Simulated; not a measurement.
# V_F in MgF2 (P4_2/mnm): charge-transition levels and formation energies

Wanted: the transition levels of a vacancy in MgF2 (P4_2/mnm), from a cell of 72 host atoms with 1 F taken out.

Program: an electronic-structure code. Level of theory: place-levels on PBEsol runs: charge-transition levels and formation energies with image-charge correction and potential alignment at the atomic sites; PAW set soft_1. Results are calculated unless marked as measured.

### 1. Set-up

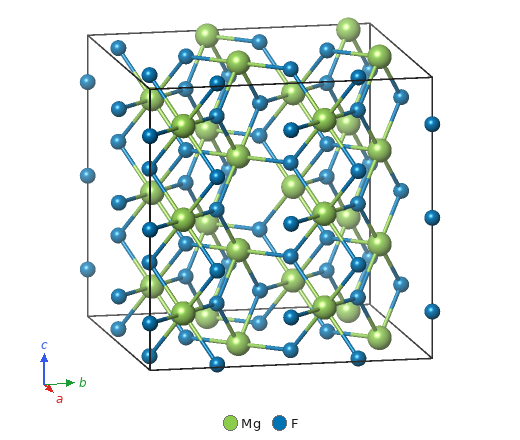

The starting structure, seen slightly off an axis (magnesium green, fluorine blue). Bonds to atoms that aren't drawn are left out. Some periodic images of atoms are drawn too.

The cell holds 71 atoms: 24 Mg and 47 F. Cell: a = 9.140 Å, b = 9.140 Å, c = 9.053 Å, α = 90.0°, β = 90.0°, γ = 90.0°. It derives from MgF2 (space group P4_2/mnm). Nearest the centre at fractional (0.402, 0.598, 0.500): Mg25 at 1.96 Å, Mg67 at 1.97 Å, Mg61 at 1.97 Å, F47 at 2.54 Å, F70 at 2.78 Å, F15 at 2.78 Å, F64 at 2.78 Å, F9 at 2.78 Å.

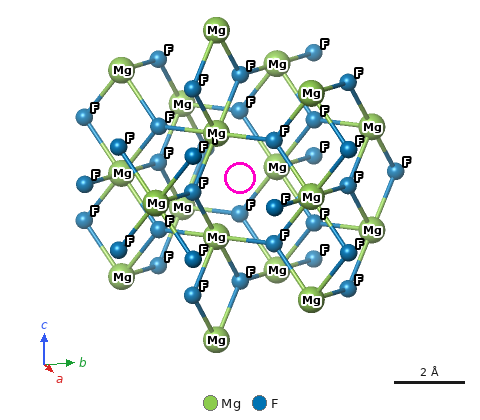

The atoms within 5 Å of the centre. A ring marks the centre wherever it is empty.

The host's dielectric constants go in as inputs: (2.03, 2.03, 2.06) for the electrons alone, (5.73, 5.73, 4.84) with the ions, from a response run on this crystal (DFPT, PBEsol) at that run's own cell.

The relaxed host is scaled by −1.5 % along all axes; the dielectric constants are those of the unstrained host.

The cell's shortest repeat is 9.1 Å.

### 2. The runs of each charge state

Levels follow from differences of total energies between charge states, each relaxed by itself.

Random displacements of about 0.05 Å break the site symmetry at the start, so that the relaxation can reach a distorted minimum if there is one. Forces are taken at one point at (¼, ¼, ¼). The cell holds 1 electron more than the neutral one, with a uniform background that keeps it neutral on the whole.

The sampling was tested on the host first: at the k-points planned (1x1x1 shifted 0.25 0.25 0.25) its energy lies 0.000 eV an atom from the dense-mesh value, under the bound of 0.02 eV set for this test; that bounds the host's error, not the defect's.

One of the inputs; charge, spin and start change from state to state.

qm1.relax/input.yaml

```yaml
crystal:
  lattice:
    - [9.13955617, 0.0, 0.0]
    - [0.0, 9.13955617, 0.0]
    - [0.0, 0.0, 9.0530597]
  atoms:
    - { symbol: Mg, position: [0.25, 0.25, 0.16666667] }
    - { symbol: Mg, position: [0.0, 0.0, 0.0] }
[... 4 atom lines left out ...]
    - { symbol: Mg, position: [0.25, 0.25, 0.5] }
[... 1 atom line left out ...]
    - { symbol: F, position: [0.34826869, 0.34826869, 0.33333333] }
[... 2 atom lines left out ...]
    - { symbol: F, position: [0.09826869, 0.40173131, 0.5] }
[... 2 atom lines left out ...]
    - { symbol: F, position: [0.34826869, 0.34826869, 0.66666667] }
[... 3 atom lines left out ...]
    - { symbol: Mg, position: [0.25, 0.75, 0.16666667] }
[... 2 atom lines left out ...]
    - { symbol: F, position: [0.40173131, 0.59826869, 0.16666667] }
[... 2 atom lines left out ...]
    - { symbol: Mg, position: [0.25, 0.75, 0.5] }
[... 1 atom line left out ...]
    - { symbol: F, position: [0.34826869, 0.84826869, 0.33333333] }
    - { symbol: F, position: [0.15173131, 0.65173131, 0.33333333] }
[... 1 atom line left out ...]
    - { symbol: Mg, position: [0.25, 0.75, 0.83333333] }
[... 1 atom line left out ...]
    - { symbol: F, position: [0.34826869, 0.84826869, 0.66666667] }
    - { symbol: F, position: [0.40173131, 0.59826869, 0.83333333] }
    - { symbol: F, position: [0.15173131, 0.65173131, 0.66666667] }
[... 12 atom lines left out ...]
    - { symbol: F, position: [0.59826869, 0.40173131, 0.5] }
[... 12 atom lines left out ...]
    - { symbol: Mg, position: [0.75, 0.75, 0.5] }
    - { symbol: Mg, position: [0.5, 0.5, 0.33333333] }
[... 2 atom lines left out ...]
    - { symbol: F, position: [0.65173131, 0.65173131, 0.33333333] }
    - { symbol: F, position: [0.59826869, 0.90173131, 0.5] }
[... 1 atom line left out ...]
    - { symbol: Mg, position: [0.5, 0.5, 0.66666667] }
[... 2 atom lines left out ...]
    - { symbol: F, position: [0.65173131, 0.65173131, 0.66666667] }
    - { symbol: F, position: [0.59826869, 0.90173131, 0.83333333] }
  host:
    repeats: [2, 2, 3]
    atoms:
      - { symbol: Mg, position: [0.5, 0.5, 0.5] }
      - { symbol: Mg, position: [0.0, 0.0, 0.0] }
      - { symbol: F, position: [0.69653738, 0.69653738, 0.0] }
      - { symbol: F, position: [0.80346262, 0.19653738, 0.5] }
      - { symbol: F, position: [0.30346262, 0.30346262, 0.0] }
      - { symbol: F, position: [0.19653738, 0.80346262, 0.5] }
total_charge: -1
basis:
  ecutwfc: 420
  xc_grid: 2
hamiltonian:
  xc: pbesol
  pseudopotentials: { kind: paw, paw: { folder: soft_1 }, xc_functional: pbe }
kpoints:
  mp_grid: { grid: [1, 1, 1], shift: [0.25, 0.25, 0.25] }
scf:
  occupations: { method: fixed }
  max_iter: 80
output:
  forces: true
  charged_corrections:
    epsilon: [2.03, 2.03, 2.06]
    static_epsilon: [5.73, 5.73, 4.84]
    defect_position: [0.401731, 0.598269, 0.5]
relax:
  f_tol: 0.02
  max_steps: 80
  random_displacement: { amplitude: 0.05, seed: 8891 }
checkpoint:
  write: "../qm1.relax.run"
  compress: false
  write_wavefunctions: true
  write_every: 100000
```

Launch:

```sh
> dft run input.yaml --threads 4 --pin off --max-ram 7536MiB --backend cpu --events-out ev --progress --plain --runs-dir out
```

The relaxed structure is kept and the sampling changed to a 2×2×2 shifted mesh.

The run of this state that the levels use, under PBEsol:

qm1.point/input.yaml

```yaml
crystal:
  checkpoint: "../qm1.relax.run"
  host: checkpoint
total_charge: -1
basis:
  ecutwfc: 420
  xc_grid: 2
hamiltonian:
  xc: pbesol
  pseudopotentials: { kind: paw, paw: { folder: soft_1 }, xc_functional: pbe }
kpoints:
  mp_grid: { grid: [2, 2, 2], shift: [0.5, 0.5, 0.5] }
scf:
  occupations: { method: fermi_dirac, width: 0.01 }
  max_iter: 80
output:
  forces: true
  eigenvalues: true
  charged_corrections:
    epsilon: [2.03, 2.03, 2.06]
    static_epsilon: [5.73, 5.73, 4.84]
    defect_position: [0.401731, 0.598269, 0.5]
  eigenstates: { localisation: true }
  populations: true
  band_densities: [{ bands: [v1, v1] }, { bands: [c1, c1] }]
  write_density: true
  write_potential: true
  volumetric_format: npy
  elf: true
checkpoint:
  read: "../qm1.relax.run"
  write: "../qm1.point.run"
  compress: false
  write_wavefunctions: false
  write_every: 100000
```

Relaxations under PBEsol at one point at (¼, ¼, ¼); times on 4 threads of Intel Xeon Platinum 8223CL at 3.00GHz (Skylake/Cascade Lake), shared host:

| charge | moment (μB) | occupations | outcome | steps | largest displacement against the far atoms (Å) | time |
| --- | --- | --- | --- | --- | --- | --- |
| −1 | 0 | fixed | converged | 6 | 0.29 | 50 s |
| 0 | 1 | fixed | converged | 5 | 0.05 | 77 s |
| +1 | 0 | fixed | converged | 4 | 0.23 | 37 s |

Single points under PBEsol at a 2×2×2 shifted mesh; times on 4 threads of Intel Xeon Platinum 8223CL at 3.00GHz (Skylake/Cascade Lake), shared host:

| charge | moment (μB) | occupations | outcome | time |
| --- | --- | --- | --- | --- |
| −1 | 0 | fermi-dirac | converged | 49 s |
| 0 | 1 | fermi-dirac | converged | 1.7 min |
| +1 | 0 | fermi-dirac | converged | 46 s |

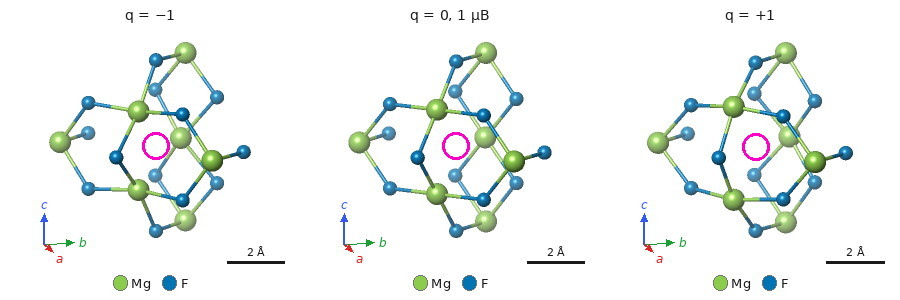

The structures near the centre after relaxation with PBEsol, by charge. A ring marks the centre wherever it is empty.

Distances (Å) from the ideal centre to the nearest atoms after relaxation with PBEsol:

| charge | moment (μB) | 1. | 2. | 3. | 4. | 5. | 6. |
| --- | --- | --- | --- | --- | --- | --- | --- |
| −1 | 0 | Mg 1.67 | Mg 1.79 | Mg 1.80 | F 2.57 | F 2.83 | F 2.83 |
| 0 | 1 | Mg 1.91 | Mg 1.96 | Mg 1.96 | F 2.52 | F 2.76 | F 2.77 |
| +1 | 0 | Mg 2.17 | Mg 2.19 | Mg 2.20 | F 2.42 | F 2.66 | F 2.66 |

### 3. place-levels, PBEsol

A charged cell interacts with its images and the background, and its potential has another zero than the host's. place-levels removes the first by a point-charge model, screened by the static dielectric constant since the ions have relaxed around the charge, and the second by comparing potentials at atoms far from the defect.

The host is a run of the defect-free crystal in the same cutoffs, grids and k-points, so that basis and sampling errors cancel in part in the differences. Its band edges come from a run of the primitive cell that searches the zone for them. The host is run in a cell of 18 atoms on a matching mesh. Chemical potentials are energies per atom of F (F2 molecule), run with the same functional and cutoff.

levels.point.yaml

```yaml
host:
  run: host.point.run
  levels_from: { run: edges.point.run }
states: [qm1.point.run, q0_M1.point.run, qp1.point.run]
geometry_from:
  qm1.point.run: qm1.relax.run
  q0_M1.point.run: q0_M1.relax.run
  qp1.point.run: qp1.relax.run
  host.point.run: host.relax.run
chemical_potentials:
  F:
    energy: -797.650638
    dataset: "<sha256 of the dataset>"
epsilon: [2.03, 2.03, 2.06]
static_epsilon: [5.73, 5.73, 4.84]
vertical:
  - { from: qm1.point.run, to: qm1.point_neutral.run }
  - { from: qp1.point.run, to: qp1.point_neutral.run }
```

Launch:

```sh
> dft place-levels levels.point.yaml -- --threads 4 --pin off --max-ram 7536MiB
```

Numbers of over 12 decimals in the logs are rounded to 6 here.

What it wrote:

```text
[... repeated set-up lines and file paths are left out, and long positions are rounded to six places ...]
(+1/0) 5.286 eV above the valence edge, 1.907 eV under the conduction edge
(0/-1) 6.405 eV above the valence edge, 0.788 eV under the conduction edge
formation energy of charge +1: +1.503 eV with the Fermi level at the valence edge
formation energy of charge 0: +6.789 eV with the Fermi level at the valence edge
formation energy of charge -1: +13.193 eV with the Fermi level at the valence edge
vertical -1 to 0: no energy, since no alignment is typed
  the change from vertical[0].from (qm1.point.run) to vertical[0].to (qm1.point_neutral.run): by its potential at epsilon [2.03, 2.03, 2.06] it stands at 0.399 0.601 0.499, with an rms radius of about 1.8 Å (1.0 1.0 1.1 Å across the planes of the cell's [...]
vertical +1 to 0: no energy, since no alignment is typed
  the change from vertical[1].from (qp1.point.run) to vertical[1].to (qp1.point_neutral.run): by its potential at epsilon [2.03, 2.03, 2.06] it stands at 0.405 0.595 0.501, with an rms radius of about 2.4 Å (1.4 1.4 1.4 Å across the planes of the cell's [...]
  edges by pbesol of host.levels_from (edges.point.run), its mesh sampled to repeats of 27.16 Å (the valence edge +0.106 eV and the conduction edge -0.600 eV from those of the host's own run), gap 7.193 eV; the host is sampled to repeats of 25.73 Å
  the defect's cells are sampled to repeats of 25.73 Å, like sampling
  charge +1: -83633.7474 eV with its correction of +0.296 eV, at epsilon [5.73, 5.73, 4.84], aligned at sites: -0.1171 eV, mean over 40 atomic sites at or beyond 4.53 Å from the host's site at [0.4013, 0.5987, 0.5000] by the defect at [0.4017, 0.5983, [...]
  charge 0: +0.000 eV for its dipole among its images, +0.000 omitted
  charge -1: -83616.7540 eV with its correction of +0.465 eV, at epsilon [5.73, 5.73, 4.84], aligned at sites: -0.0523 eV, mean over 40 atomic sites at or beyond 4.53 Å from the host's site at [0.4013, 0.5987, 0.5000] by the defect at [0.4017, 0.5983, [...]
  of states[2] (qp1.point.run): its displacements don't fall off away from the defect: farther atoms stand 0.047 Å off the host's places. [...]
  of states[1] (q0_M1.point.run): stability_check_not_made
  of states[0] (qm1.point.run): its displacements don't fall off away from the defect: farther atoms stand 0.033 Å off the host's places. [...]
  of vertical[0].from (qm1.point.run): its displacements don't fall off away from the defect: farther atoms stand 0.033 Å off the host's places. [...]
  of vertical[0].to (qm1.point_neutral.run): its displacements don't fall off away from the defect: farther atoms stand 0.033 Å off the host's places. [...]
  of vertical[1].from (qp1.point.run): its displacements don't fall off away from the defect: farther atoms stand 0.047 Å off the host's places. [...]
  of vertical[1].to (qp1.point_neutral.run): its displacements don't fall off away from the defect: farther atoms stand 0.047 Å off the host's places. [...]
```

It took 0.47 s on 4 threads of Intel Xeon Platinum 8223CL at 3.00GHz (Skylake/Cascade Lake), shared host.

Levels between the charges placed, in eV above the valence top:

|  | gap (eV) | (+1/0) | (0/−1) |
| --- | --- | --- | --- |
| PBEsol | 7.19 | 5.29 | 6.40 |

Corrections by state:

| charge | moment (μB) | image terms and alignment (eV) | band filling (eV) | ε used | over the lowest of its charge, as the program ranks them, band filling apart (eV) |
| --- | --- | --- | --- | --- | --- |
| +1 | 0.0 | 0.296 | - | principal values (4.84, 5.73, 5.73) | 0.000 |
| 0 | 1.0 | 0.000 | - | - | 0.000 |
| −1 | 0.0 | 0.465 | - | principal values (4.84, 5.73, 5.73) | 0.000 |

The charged structures listed were also run neutral, and place-levels reads from each pair, by the potential or the spins, how wide the charge is by which they differ; that can be the carrier of either run.

| charge | rms radius (Å) | spread where it is widest against the cell (Å) | wide from (Å) | reading |
| --- | --- | --- | --- | --- |
| +1 | 2.4 | 1.38 | 1.57 | narrow |
| −1 | 1.8 | 1.05 | 1.57 | narrow |

The neutral runs of these pairs need not share the spin of the lowest neutral state, and very wide values only mean spread over the cell.

From the program's caveats on the states, each cut to its opening words:

- charge +1: its displacements don't fall off away from the defect: farther atoms stand 0.047 Å off the host's places
- charge 0 (1 μB): flagged: stability check not made
- charge −1: its displacements don't fall off away from the defect: farther atoms stand 0.033 Å off the host's places

Chemical potentials of the elements' reference phases, run alike. Formation energy by charge state (elemental references; gap 7.19 eV):

| charge | at valence top (eV) | at conduction bottom (eV) | correction included (eV) |
| --- | --- | --- | --- |
| +1 | 1.50 | 8.70 | 0.30 |
| 0 | 6.79 | 6.79 | 0.00 |
| −1 | 13.19 | 6.00 | 0.47 |

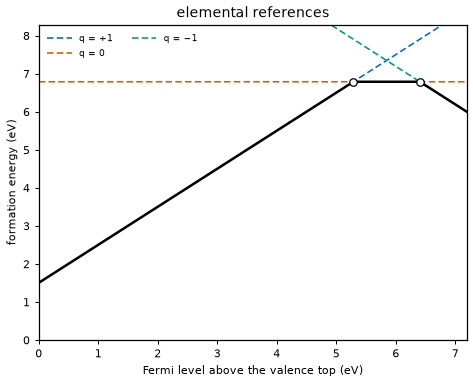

Formation energy against Fermi level; the thick line follows the lowest charge state and circles mark the transition levels.

The charge transition levels (eV, zero at the valence-band top of the host):

|  | conduction bottom | valence top |
| --- | --- | --- |
| V_F | 7.19 | 0.00 |

|  | level | energy (eV) |
| --- | --- | --- |
| V_F | (+1/0) | 5.29 |
| V_F | (0/−1) | 6.40 |

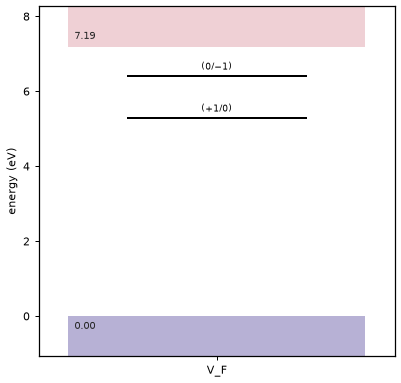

Charge transition levels. Shaded: valence and conduction bands.

### 4. Effect of the sampling

The relaxations' own energies give the levels at their sampling, for comparison.

levels.relax_mesh.yaml

```yaml
host:
  run: host.relax.run
  levels_from: { run: edges.relax.run }
states: [qm1.relax.run, q0_M1.relax.run, qp1.relax.run]
chemical_potentials:
  F:
    energy: -797.650638
    dataset: "<sha256 of the dataset>"
```

Launch:

```sh
> dft place-levels levels.relax_mesh.yaml -- --threads 4 --pin off --max-ram 7536MiB
```

What it wrote:

```text
(+1/0) 5.286 eV above the valence edge, 1.907 eV under the conduction edge
(0/-1) 6.404 eV above the valence edge, 0.789 eV under the conduction edge
formation energy of charge +1: +1.503 eV with the Fermi level at the valence edge
formation energy of charge 0: +6.788 eV with the Fermi level at the valence edge
formation energy of charge -1: +13.193 eV with the Fermi level at the valence edge
  edges by pbesol of host.levels_from (edges.relax.run), its mesh sampled to repeats of 27.16 Å (the valence edge +0.106 eV and the conduction edge -0.600 eV from those of the host's own run), gap 7.193 eV; the host is sampled to repeats of 12.86 Å
[... the lines on each state left out ...]
```

Run time: 0.17 s. Hardware: 4 threads.

Levels between neighbouring charges, in eV above the valence top:

|  | gap (eV) | (+1/0) | (0/−1) |
| --- | --- | --- | --- |
| one point at (¼, ¼, ¼) | 7.19 | 5.29 | 6.40 |
| a 2×2×2 shifted mesh | 7.19 | 5.29 | 6.40 |

Going from one point at (¼, ¼, ¼) to a 2×2×2 shifted mesh moves the levels that carry no band-filling term by up to 0.00 eV and formation energies against the elements by up to 0.00 eV.

### 5. What came out

```
gap of the host                                                             : 7.19 eV (PBEsol)
level (plus 1/0)                                                            : 5.29 eV above the valence top
level (0/minus 1)                                                           : 6.40 eV above the valence top
lowest of the charges placed, just above the valence top (0.02 eV)          : +1
lowest of the charges placed, just below the conduction bottom (0.02 eV)    : −1
lowest formation energy at mid-gap of the charges run, elemental references : 5.10 eV
```

Of the charges placed (−1, 0 and +1), the lowest changes at 5.29 eV (+1/0) and 6.40 eV (0/−1) above the valence top, in a gap of 7.19 eV. Charges above +1 and below −1 were not placed, so these runs say nothing of levels that involve them. States placed: +1 at 0 μB; 0 at 1 μB; −1 at 0 μB. Other spin states or structures, where not listed, weren't placed. Going from one point at (¼, ¼, ¼) to a 2×2×2 shifted mesh moves the levels that carry no band-filling term by up to 0.00 eV and formation energies against the elements by up to 0.00 eV. Keep in mind: PBEsol makes the gap too small and tends to spread out bound carriers; where a gas molecule sets a chemical potential or the host's formation energy, its binding is uncorrected.

[Logs are printed without paths, hosts, clocks, repeated set-up lines and the standing remarks that a program may print on its own settings, such as how far it seeks lower states.]

[Hosts, paths, dates, database ids (printed as entryN), source tags and the programs' standing remarks are cut or masked in the printed files.]

[Where a table of states has a column of steps, it counts the stored structures, which are thinned; the runs took as many ionic steps or more.]

[A defect's name tells the site on which it was built; relaxed atoms can leave that site.]

[For some hosts the program warned that the k-mesh of the response run may be too coarse for force constants and the static dielectric constant; such warnings are not shown here.]
